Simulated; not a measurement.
# How the lattice of Zn takes up heat

Zn in the cubic space group Fm3̄m, with a = 3.845 Å. The phonons behind the curve were computed with PBE+D3(BJ) from force constants that density-functional perturbation theory gave on 4 × 4 × 4 wavevectors (a plane-wave cutoff of 420 eV and 16 × 16 × 16 k-points), at the computed lattice constants.

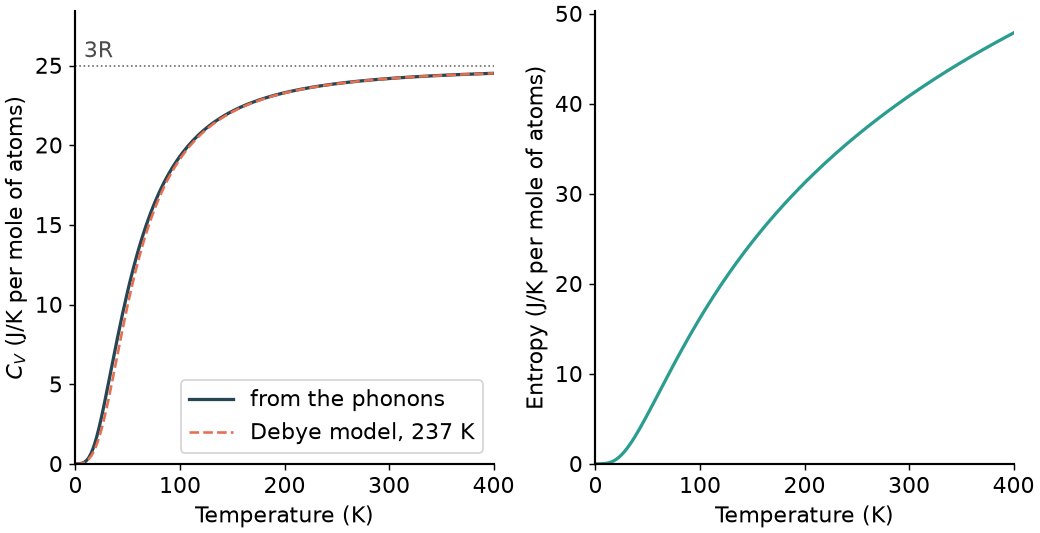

At 300 K the heat capacity is 24.2 J/K per mole of atoms, 97 % of the classical 3R = 24.9. It passes half of the classical value at 56 K. The highest phonon frequency is 192 cm⁻¹, which corresponds to 276 K: far below that temperature the stiffest modes are hardly excited. The dashed line is a Debye model with 237 K, taken from the second moment of the spectrum. It departs most near 38 K, where it is 1.1 J/K lower than the sum over the computed modes. The vibrational entropy at 300 K is 40.8 J/K per mole of atoms. The calculation is harmonic and at constant volume, so a measured heat capacity at constant pressure lies somewhat higher at high temperature.

This is not the usual form of Zn, which has the space group P6₃/mmc.

Measured cost: 100 s on 4 threads of Intel Xeon 6975P-C (Granite Rapids), shared host (DFPT phonons, PBE+D3(BJ), Zn, 1 atom, k-mesh 16×16×16, cutoff 420 eV, q-mesh 4×4×4).
